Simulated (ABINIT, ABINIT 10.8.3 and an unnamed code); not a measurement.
# SnS2 (Berndtite-2T): one GW calculation in two programs

Aim: repeat a many-body step on SnS2 (Berndtite-2T) in a second program.

Method: PBE and many-body steps on it, plane waves, in ABINIT 10.8.3 and the unnamed code.

The database entry behind the starting cell differs from later determinations by our own check (c about 0.5 % short), so it need not match the best structure at ambient conditions.

## 1. Starting point

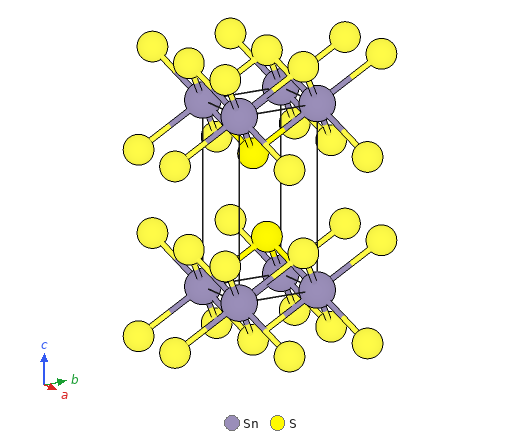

Start, viewed slightly off an axis; tin purple, sulfur yellow. Some periodic images of atoms are drawn too.

Structure file:

```cif
data_structure
_symmetry_space_group_name_H-M 'P-3m1'
_symmetry_Int_Tables_number 164
_cell_length_a 3.6390
_cell_length_b 3.6390
_cell_length_c 5.8680
_cell_angle_alpha 90.000
_cell_angle_beta 90.000
_cell_angle_gamma 120.000
_cell_volume 67.30
loop_
_atom_site_label
_atom_site_type_symbol
_atom_site_symmetry_multiplicity
_atom_site_Wyckoff_symbol
_atom_site_fract_x
_atom_site_fract_y
_atom_site_fract_z
_atom_site_occupancy
Sn1 Sn 1 a 0.00000 0.00000 0.00000 1
S1 S 2 d 0.33333 0.66667 0.25000 1
```

The cell and positions come from the Crystallography Open Database and are kept as given unless a step says otherwise.

## 2. Empty states on the mesh, 3×3×4 mesh, 457 bands

This step: ABINIT 10.8.3; DFT, PBE, plane waves, norm-conserving pseudopotentials.

The sums over transitions need many empty states on a uniform mesh; this step solves for them.

run.abi reads:

```
acell 3*1.0 Angstrom
rprim 
  3.639000000016 -0.000000000004 0.000000000000
  -1.819500000005 3.151466444388 0.000000000000
  0.000000000000 0.000000000000 5.868000000000
ntypat 2
znucl 50 16
natom 3
typat 1 2 2
xred 
  0.000000000000 0.000000000000 0.000000000000
  0.333333333333 0.666666666667 0.250000000000
  0.666666666667 0.333333333333 0.750000000000
pp_dirpath "pseudos"
pseudos "Sn.upf, S.upf"
ecut 38
ngkpt 3 3 4
nshiftk 1
shiftk 0 0 0
kptopt 1
chksymbreak 0
irdden 1
istwfk *1
nband 457
prtvol 0
optdriver 6
gwr_task "HDIAGO"
paral_kgb 0
occopt 1
indata_prefix "in"
outdata_prefix "out"
tmpdata_prefix "tmp"
```

Started as:

```
$ OMP_NUM_THREADS=1 mpirun -n 8 abinit run.abi > log
```

Numbers of over 12 decimals in the logs are rounded to 6 here.

The log of the run:

```text
.Version 10.8.3 of ABINIT. v10.8.2 released Aug 2026.

 Symmetries : space group P-3 m 1 (#164); Bravais hP (primitive hexag.)
[... echo of the input left out ...]
== DATASET  1 ==================================================================
-   mpi_nproc: 8, omp_nthreads: 1 (-1 if OMP is not activated)

--- !DatasetInfo
iteration_state: {dtset: 1, }
dimensions: {natom: 3, nkpt: 10, mband: 457, nsppol: 1, nspinor: 1, nspden: 1, mpw: 5155, }
cutoff_energies: {ecut:  38.0, pawecutdg:  -1.0, }
[...]
Indirect band gap semiconductor
 Fundamental gap:     1.733 (eV)
   VBM:     4.862 (eV) at k: [ 0.0000E+00,  0.0000E+00,  0.0000E+00]
   CBM:     6.594 (eV) at k: [-3.3333E-01,  0.0000E+00,  2.5000E-01]
 Direct gap:         1.967 (eV) at k: [ 0.0000E+00,  0.0000E+00,  0.0000E+00]

== END DATASET(S) ==============================================================
================================================================================

 -outvars: echo values of variables after computation  --------
           etotal      0.0000000000E+00
            nband         457
             nkpt          10
          spgroup         164
 [... the other variables as echoed above ...]

 Calculation completed.
```

This step gave:

* gap: 1.733 eV
* k of the valence top: 0, 0, 0
* k of the conduction bottom: -0.3333, 0, 0.25
* least direct gap: 1.967 eV
* k points computed: 10
* lowest point of the top converged band, above the valence top: 188.3102 eV

On this mesh the gap is 1.733 eV.

The density comes from a self-consistent run that is not shown.

## 3. Screening, 3×3×4 mesh, 193 bands, screening to 176.9 eV

The RPA dielectric matrix is built and inverted for each q.

This step: RPA screening on PBE, plane waves, norm-conserving pseudopotentials.

run.abi, as its differences from that of step 2:

```diff
@@ -21,10 +21,11 @@
 chksymbreak 0
-irdden 1
 istwfk *1
-nband 457
-prtvol 0
-optdriver 6
-gwr_task "HDIAGO"
-paral_kgb 0
 occopt 1
+irdwfk 1
+optdriver 3
+nband 193
+ecuteps 6.5
+inclvkb 2
+awtr 1
+symchi 1
 indata_prefix "in"
```

The log of the run:

```text
.Version 10.8.3 of ABINIT. v10.8.2 released Aug 2026.

 Symmetries : space group P-3 m 1 (#164); Bravais hP (primitive hexag.)
[... echo of the input left out ...]
== DATASET  1 ==================================================================
-   mpi_nproc: 8, omp_nthreads: 1 (-1 if OMP is not activated)

--- !DatasetInfo
iteration_state: {dtset: 1, }
dimensions: {natom: 3, nkpt: 10, mband: 193, nsppol: 1, nspinor: 1, nspden: 1, mpw: 5155, }
cutoff_energies: {ecut:  38.0, pawecutdg:  -1.0, }
electrons: {nelect:   3.40000000E+01, charge:   0.00000000E+00, occopt:   1.00000000E+00, tsmear:   1.00000000E-02, }

 SCREENING: Calculation of the susceptibility and dielectric matrices

 Based on a program developped by R.W. Godby, V. Olevano, G. Onida, and L. Reining.
 Incorporated in ABINIT by V. Olevano, G.-M. Rignanese, and M. Torrent.
.Using double precision arithmetic ; gwpc =  8

[... cell and pseudopotentials left out ...]
--------------------------------------------------------------------------------

 ==== K-mesh for the wavefunctions ====
 Number of points in the irreducible wedge :    10
[... list of points left out ...]
 Together with 12 symmetry operations and time-reversal symmetry
 yields    36 points in the full Brillouin Zone.

 ==== Q-mesh for the screening function ====
 Number of points in the irreducible wedge :    10
[... list of points left out ...]
 Together with 12 symmetry operations and time-reversal symmetry
 yields    36 points in the full Brillouin Zone.

 setmesh: FFT mesh size selected  =    24x   24x   45
          total number of points  =        25920

 vcoul_init : cutoff-mode = AUXILIARY_FUNCTION
 q-points for optical limit:   1
     1)      0.000010    0.000020    0.000030

- screening: taking advantage of time-reversal symmetry
- Maximum band index for partially occupied states nbvw = 17
- Remaining bands to be divided among processors   nbcw = 176
- Number of bands treated by each node ~22

 Number of electrons calculated from density =   34.0000; Expected =   34.0000
 average of density, n =  0.074868
 r_s =    1.4719
 omega_plasma =   26.3939 [eV]

 calculating chi0 at frequencies [eV] :
  1    0.000000E+00    0.000000E+00
  2    0.000000E+00    2.639395E+01

--------------------------------------------------------------------------------
  q-point number  1        q = ( 0.000000, 0.000000, 0.000000) [r.l.u.]
--------------------------------------------------------------------------------
[... chi0 elements left out ...]
 For q-point:  0.000010 0.000020 0.000030
  dielectric constant =  10.8508
  dielectric constant without local fields =  12.6274

  Average fulfillment of the sum rule on Im[epsilon] for q-point    1 :     74.98  [%]
[... wings left out ...]
  q-point number  2        q = ( 0.333333, 0.000000, 0.000000) [r.l.u.]
--------------------------------------------------------------------------------
[... chi0 elements left out ...]
  Average fulfillment of the sum rule on Im[epsilon] for q-point    2 :     78.67  [%]

 [... 8 further q-points ...]
```

This step gave:

- ε∞ with local fields, on this mesh, along the program's q direction: 10.85
- the same without local fields: 12.63
- plasma frequency: 26.39 eV
- plane waves in the screening matrix: 373

Local fields lower ε∞ by 14 %. On a Γ-centred mesh this coarse the value itself is usually too large, while a short band sum pulls it down.

## 4. ABINIT, norm-conserving, Godby-Needs plasmon pole

The self-energy is evaluated for the states that the input lists, and the levels follow from it, in one-shot runs by the linearised quasiparticle equation.

This step: G0W0 on PBE, plane waves, norm-conserving pseudopotentials.

run.abi, as its differences from that of step 3:

```diff
@@ -24,8 +24,17 @@
 irdwfk 1
-optdriver 3
+optdriver 4
 nband 193
+gwcalctyp 0
+ecutsigx 38
+symsigma 1
+nkptgw 2
+kptgw 
+  0.0000000000 0.0000000000 0.0000000000
+  -0.3333333333 0.0000000000 0.2500000000
+bdgw 
+  15 19
+  16 19
 ecuteps 6.5
-inclvkb 2
-awtr 1
-symchi 1
+irdscr 1
+ppmodel 1
 indata_prefix "in"
```

The log of the run:

```text
.Version 10.8.3 of ABINIT. v10.8.2 released Aug 2026.

 Symmetries : space group P-3 m 1 (#164); Bravais hP (primitive hexag.)
[... echo of the input left out ...]
== DATASET  1 ==================================================================
-   mpi_nproc: 8, omp_nthreads: 1 (-1 if OMP is not activated)

--- !DatasetInfo
iteration_state: {dtset: 1, }
dimensions: {natom: 3, nkpt: 10, mband: 193, nsppol: 1, nspinor: 1, nspden: 1, mpw: 5155, }
cutoff_energies: {ecut:  38.0, pawecutdg:  -1.0, }
electrons: {nelect:   3.40000000E+01, charge:   0.00000000E+00, occopt:   1.00000000E+00, tsmear:   1.00000000E-02, }

 SIGMA: Calculation of the GW corrections

 Based on a program developped by R.W. Godby, V. Olevano, G. Onida, and L. Reining.
 Incorporated in ABINIT by V. Olevano, G.-M. Rignanese, and M. Torrent.
.Using double precision arithmetic ; gwpc =  8

[... cell and pseudopotentials left out ...]
--------------------------------------------------------------------------------

 ==== K-mesh for the wavefunctions ====
 Number of points in the irreducible wedge :    10
[... list of points left out ...]
 Together with 12 symmetry operations and time-reversal symmetry
 yields    36 points in the full Brillouin Zone.

 ==== Q-mesh for screening function ====
 Number of points in the irreducible wedge :    10
[... list of points left out ...]
 Together with 12 symmetry operations and time-reversal symmetry
 yields    36 points in the full Brillouin Zone.

 vcoul_init : cutoff-mode = AUXILIARY_FUNCTION
 q-points for optical limit:   1
     1)      0.000010    0.000020    0.000030
 setmesh: FFT mesh size selected  =    36x   36x   64
          total number of points  =        82944

 Number of electrons calculated from density =   34.0000; Expected =   34.0000
 average of density, n =  0.074868
 r_s =    1.4719
 omega_plasma =   26.3939 [eV]

 === KS Band Gaps ===
  >>>> For spin  1
   Minimum direct gap =   1.9668 [eV], located at k-point      :   0.0000  0.0000  0.0000
   Fundamental gap    =   1.7326 [eV], Top of valence bands at :   0.0000  0.0000  0.0000
                                       Bottom of conduction at :  -0.3333  0.0000  0.2500
 SIGMA fundamental parameters:
 PLASMON POLE MODEL  1
 number of plane-waves for SigmaX                 5155
 number of plane-waves for SigmaC and W            373
 number of plane-waves for wavefunctions          5155
 number of bands                                   193
 number of independent spin polarizations            1
 number of spinorial components                      1
 number of k-points in IBZ                          10
 number of q-points in IBZ                          10
 number of symmetry operations                      12
 number of k-points in BZ                           36
 number of q-points in BZ                           36
 number of frequencies for dSigma/dE                 9
 frequency step for dSigma/dE [eV]                0.25
 number of omega for Sigma on real axis              0
 max omega for Sigma on real axis  [eV]           0.00
 zcut for avoiding poles [eV]                     0.10

 EPSILON^-1 parameters (SCR file):
 dimension of the eps^-1 matrix on file            373
 dimension of the eps^-1 matrix used               373
 number of plane-waves for wavefunctions          5155
 number of bands                                   193
 number of q-points in IBZ                          10
 number of frequencies                               2
 number of real frequencies                          1
 number of imag frequencies                          1

 matrix elements of self-energy operator (all in [eV])

 Perturbative Calculation

--- !SelfEnergy_ee
iteration_state: {dtset: 1, }
kpoint     : [   0.000,    0.000,    0.000, ]
spin       : 1
KS_gap     :    1.967
QP_gap     :    2.990
Delta_QP_KS:    1.023
data: !SigmaeeData |
     Band     E0 <VxcDFT>   SigX SigC(E0)      Z dSigC/dE  Sig(E)    E-E0       E
       15   4.476 -13.684 -16.146   1.769   0.775  -0.290 -14.222  -0.538   3.938
       16   4.476 -13.684 -16.146   1.769   0.775  -0.290 -14.222  -0.538   3.938
       17   4.862 -13.525 -15.648   1.427   0.780  -0.282 -14.068  -0.543   4.319
       18   6.828 -13.105  -9.127  -3.382   0.804  -0.243 -12.625   0.480   7.308
       19   8.516 -10.945  -6.271  -4.123   0.814  -0.228 -10.497   0.448   8.964

--- !SelfEnergy_ee
iteration_state: {dtset: 1, }
kpoint     : [  -0.333,    0.000,    0.250, ]
spin       : 1
KS_gap     :    2.150
QP_gap     :    3.179
Delta_QP_KS:    1.029
data: !SigmaeeData |
     Band     E0 <VxcDFT>   SigX SigC(E0)      Z dSigC/dE  Sig(E)    E-E0       E
       16   4.028 -13.011 -15.554   1.775   0.779  -0.283 -13.609  -0.599   3.429
       17   4.444 -13.515 -15.948   1.719   0.776  -0.288 -14.069  -0.555   3.889
       18   6.594 -12.705  -8.907  -3.207   0.803  -0.245 -12.230   0.475   7.069
       19   9.768 -11.195  -6.414  -4.215   0.807  -0.239 -10.738   0.457  10.225

== END DATASET(S) ==============================================================
================================================================================

 -outvars: echo values of variables after computation  --------
           etotal      0.0000000000E+00
            nband         193
             nkpt          10
          spgroup         164
 [... the other variables as echoed above ...]

 Calculation completed.
```

Numbers from this step:

- G0W0 gap on the points computed: 2.75 eV
- starting gap on the mesh: 1.733 eV
- k of the valence top: 0, 0, 0
- k of the conduction bottom: -0.3333, 0, 0.25
- Z at the valence top: 0.78
- Z at the conduction bottom: 0.803
- least direct G0W0 gap on the computed points: 2.989 eV

The gap on the mesh goes from 1.73 eV to 2.75 eV, a correction of +1.02 eV.

## 5. The unnamed code, norm-conserving, Godby-Needs plasmon pole

This step: unnamed code; G0W0 on PBE, plane waves, norm-conserving pseudopotentials.

Now the one-shot GW correction: screening in the RPA, then the self-energy of the levels asked for.

input.yaml reads:

```yaml
crystal:
  lattice:
    - [3.639, 0.0, 0.0]
    - [-1.8195, 3.1514664444, 0.0]
    - [0.0, 0.0, 5.868]
  atoms:
    - { symbol: Sn, position: [0.0, 0.0, 0.0] }
    - { symbol: S, position: [0.3333333333, 0.6666666667, 0.25] }
    - { symbol: S, position: [0.6666666667, 0.3333333333, 0.75] }
kpoints:
  mp_grid: { grid: [3, 3, 4] }
hamiltonian:
  xc: pbe
  pseudopotentials: { kind: nc, accuracy: stringent }
scf:
  occupations: { method: fixed }
gw:
  n_empty_bands: 176
  ecut_chi: 176.87
  qp_bands: [v2, c2]
  qp_kpoints: [[0.0, 0.0, 0.0], [-0.3333333333333, 0.0, 0.25]]
  screening: { model: godby_needs }
  pair_densities: pseudo
  plasmon_pole_fit_frequency: 26.3939
basis:
  ecutwfc: 1034.03
```

Started as:

```
$ dft run input.yaml --threads 8 --pin off --max-ram 14745MiB --backend cpu --events-out ev --progress --plain --runs-dir out
```

The log of the run:

```text
Warning: basis.ecutwfc = 1034.03 eV is below the records' recommended 1387.780699 eV, and the density's cutoff is lower with it unless basis.ecutrho_ratio is high enough to keep the records' density cutoff: compare with a run at a higher cutoff
Engine: dft, aarch64-unknown-linux-gnu
Pseudopotentials: kind: nc
Pseudopotential: Sn, nc, valence charge 22, recommended cutoff 1387.780699 eV (normal), Sn.nc.paw (PseudoDojo's, or run here from an input of PseudoDojo's; its table is named by hamiltonian.pseudopotentials.accuracy)
Pseudopotential: S, nc, valence charge 6, recommended cutoff 770 eV (normal), S.nc.paw (PseudoDojo's, or run here from an input of PseudoDojo's; its table is named by hamiltonian.pseudopotentials.accuracy)
Functional definition: PBE
  parameter kappa = 0.804
  parameter beta = 0.066725
  exchange = pbe_x(kappa = kappa, mu = beta*pi^2/3)
  correlation = pbe_c(beta = beta)
Crystal: 3 atoms, lattice volume = 67.295 Å³
Basis set: ecut = 1034.03 eV, 5155 PW (Γ)
Bands: 21, of which v1, the nominal top of the filled ones, is band 17 counted from 1 (16 counted from 0)
Symmetry: 12 space group operations
Space group: P-3m1 (ITA 164), of the structure as read, at distance tolerance 4.1e-5 Å
k-points: 10 of 36
Non-local potential: Sn, projectors of the file, l = 0: 2, l = 1: 2, l = 2: 2
Non-local potential: S, projectors of the file, l = 0: 2, l = 1: 2, l = 2: 2
Initial density: superposition of atomic densities (chi_scale 0.1, normalization cell, long waves kept (reshape's long-wave potential 0.09 eV rms))
Initial wavefunctions: pseudopotential atomic-orbital guess
Functional: x = pbe(κ = 0.804, μ = 0.219515), c = pbe(β = 0.066725)
SCF iter   1: F=—  HF=-6628.871100 eV  |F-HF|=—  |Δ(HF+E_count)|=         —  Δρ=3.84e-2  dr2=1.08e0  ethr=3.10e-3  ⟨swp⟩=5.1  Hψ=912  notcnv=0  defer=15
preconditioner: auto → Resta (q_TF=auto, 2.435 Å⁻¹)  ε∞=3.0  [insulator: Δε(μ)=1.724 eV  Ē_g=16.357 eV  n_scr=22 (ndim 8)  ℏωp=23.1 eV  f_vac=0.020  ε∞_Penn≈3.0]
SCF iter   2: F=—  HF=-6628.629639 eV  |F-HF|=—  |Δ(HF+E_count)|=   2.41e-1  Δρ=1.92e-2  dr2=2.29e-1  ethr=3.10e-3  ⟨swp⟩=2.5  Hψ=322  notcnv=0  defer=17
SCF iter   3: F=—  HF=-6628.606907 eV  |F-HF|=—  |Δ(HF+E_count)|=   2.27e-2  Δρ=4.00e-3  dr2=8.04e-3  ethr=6.75e-4  ⟨swp⟩=3.1  Hψ=325  notcnv=0  defer=17
SCF iter   4: F=—  HF=-6628.611026 eV  |F-HF|=—  |Δ(HF+E_count)|=   4.12e-3  Δρ=1.05e-3  dr2=1.10e-3  ethr=2.36e-5  ⟨swp⟩=3.0  Hψ=330  notcnv=0  defer=17
SCF iter   5: F=—  HF=-6628.611134 eV  |F-HF|=—  |Δ(HF+E_count)|=   1.08e-4  Δρ=2.91e-4  dr2=5.66e-5  ethr=3.23e-6  ⟨swp⟩=2.4  Hψ=342  notcnv=0  defer=17
SCF iter   6: F=—  HF=-6628.611236 eV  |F-HF|=—  |Δ(HF+E_count)|=   1.02e-4  Δρ=9.95e-5  dr2=9.74e-6  ethr=1.66e-7  ⟨swp⟩=2.9  Hψ=466  notcnv=0  defer=17
SCF iter   7: F=—  HF=-6628.611240 eV  |F-HF|=—  |Δ(HF+E_count)|=   4.12e-6  Δρ=2.27e-5  dr2=5.99e-7  ethr=2.86e-8  ⟨swp⟩=2.4  Hψ=294  notcnv=0  defer=18
SCF iter   8: F=-6628.611240 eV  HF=-6628.611240 eV  |F-HF|=4.34e-8  |Δ(HF+E_count)|=   1.83e-7  Δρ=3.96e-6  dr2=1.41e-8  ethr=2.94e-10  ⟨swp⟩=9.0  Hψ=1098  notcnv=0
SCF 1 converged in 8 iterations: F = -6628.611240 eV  dr2 = 1.41e-8
NSCF: frozen V_eff on 10 k-points
G₀W₀ screening: q 1/10
[... further progress lines ...]
NSCF: frozen V_eff on 1 k-points
NSCF: frozen V_eff on 1 k-points
SCF converged after 8 iterations
Free energy (F): -6628.611240 eV
Harris-Foulkes:  -6628.611240 eV  (|F-HF|=4.34e-8)
Internal energy: -6628.611240 eV  (E = F + TS)
E sigma→0 (E₀):  -6628.611240 eV
Fermi energy:    7.635772 eV
--- Per-component energies (eV) ---
  E_band       = -797.877598
  E_kinetic    = 2313.218703
  E_local      = -7645.259233  (includes V_loc(G=0)·N_el)
  E_nonlocal   = -83.815622
  E_hartree    = 2731.873124
  E_xc         = -907.700841
  E_vxc        = -845.770516  (∫ρ·V_xc dr)
  E_ewald      = -3036.927371
  E_smearing   = -0.000000  (= −TS)
  E_closure    = 0.000000  (closes the sum)
  Σ components = -6628.611240   (vs F -6628.611240, Δ=0.00e0)
--- Band table (eV; the first three rows and the last of 10) ---
  k-point 0: bands = [... 13 lower, 6.9774, 7.2533, 7.2533, 7.6358, 9.5825, 11.2612, 13.0335, 13.0335]
  k-point 1: bands = [... 13 lower, 6.9258, 6.9258, 7.3307, 7.3307, 10.2755, 11.3047, 12.8969, 12.8969]
  k-point 2: bands = [... 13 lower, 6.8891, 6.8891, 7.3937, 7.3937, 10.7405, 11.3404, 12.7690, 12.7690]
  k-point 9: bands = [... 13 lower, 3.5021, 3.9920, 7.2742, 7.2742, 10.6990, 12.9747, 12.9747, 14.6939]
--- G₀W₀: ω_p = 26.3939 eV, 36 q-points, 176 empty bands' worth ---
  eigenvalues of the whole cell's RPA ε∞ on this k-mesh (on a slab, of 1 + 4πα/V) = 6.6030, 12.5766, 12.5766; static W/v taken at q = 0 is 0.042532
  GN-PPA: 1550744/4682349 pairs with Re ω̃² < 0 across q-mesh
  bands read: the sum over 193 bands ends inside a degenerate multiplet in 2 slots, whose members it reads at an even weight; the widest, k=0: bands 193 to 194 (counted from 1) at 1/2 each
    ik  band        ε_KS         Σx   Σc(E_QP)       V_xc       Z   E_QP_lin       E_QP  E_QP is
     0    16      7.2533   -16.6469     2.2861   -13.6676  0.7666     6.5569     6.5601  root
     0    17      7.6358   -16.1528     1.9496   -13.5139  0.7698     6.9442     6.9465  root
     0    18      9.5825    -9.1402    -3.7556   -13.1128  0.7958     9.7996     9.7993  root
     0    19     11.2612    -6.2963    -4.4745   -10.9669  0.8062    11.4580    11.4573  root
     4    16      6.7950   -16.0597     2.3169   -12.9966  0.7708     6.0455     6.0488  root
     4    17      7.2229   -16.4475     2.2374   -13.4978  0.7672     6.5073     6.5105  root
     4    18      9.3470    -8.9052    -3.5612   -12.6946  0.7935     9.5754     9.5752  root
     4    19     12.5184    -6.4308    -4.5747   -11.2088  0.7998    12.7225    12.7217  root
```

The job ended after 16 s (8 threads; peak memory 1.4 GiB).

Numbers from this step:

| Property | Result |
| --- | --- |
| G0W0 gap on the points computed | 2.629 eV |
| starting gap on the mesh | 1.711 eV |
| Z at the valence top | 0.7698 |
| Z at the conduction bottom | 0.7935 |
| k of the valence top | 0, 0, 0 |
| k of the conduction bottom | 0, 0.3333, 0.25 |
| gap by the linearised equation | 2.631 eV |

Against G0W0 in ABINIT (3×3×4 mesh, 193 bands, screening to 176.9 eV, Godby-Needs plasmon pole), the gap moves by −0.121 eV.

[end of part 1 of 2]

[Paths, hosts, dates, memory and timing lines, banners, echoed tables and standing remarks are left out of the program output.]

[Logs are printed without paths, hosts, clocks, repeated set-up lines and the standing remarks that a program may print on its own settings, such as how far it seeks lower states.]

[Runs of the session that timed out or met a known fault of the program may be left out.]

[Hosts, paths, dates, database ids (printed as entryN), source tags and the programs' standing remarks are cut or masked in the printed files.]

[G0W0 gaps are taken among the corrected bands and points alone; a level outside them can change the order at an edge.]

[Where the unnamed code stands beside ABINIT at settings called matched, ABINIT's density can come from a denser mesh and the files from another edition; pairs whose starting gaps differed by over 0.03 eV were left out, so agreement reads better than it is.]
